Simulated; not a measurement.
# Neighbours in KMnF₃, shell by shell

KMnF₃, cubic, space group Pm3̄m (No. 221), with a = 4.160 Å. The picture shows the structure after relaxing cell and atoms with PBEsol.

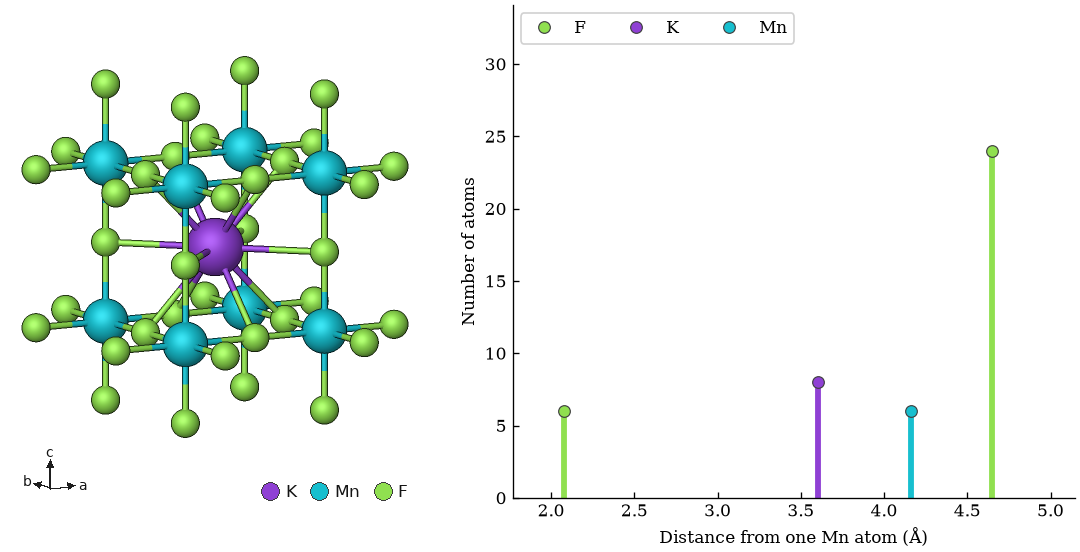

Counting outward from one Mn, the atoms come in shells: 6 F at 2.08 Å, 8 K at 3.60 Å, 6 Mn at 4.16 Å and 24 F at 4.65 Å. A pair distribution function has its peaks at these distances, each broadened by the atoms' motion. The nearest other Mn atoms lie 4.16 Å away, 2.00 times as far as the first shell.

| distance (Å) | element | atoms |
| --- | --- | --- |
| 2.080 | F | 6 |
| 3.603 | K | 8 |
| 4.160 | Mn | 6 |
| 4.651 | F | 24 |

The run (cell relaxation, PBEsol, spin-polarised, KMnF3, 10 atoms, k-mesh 6×6×6, cutoff 1306.1 eV) took 33 s on 4 threads of Intel Xeon Platinum 8559C (Emerald Rapids), shared host.
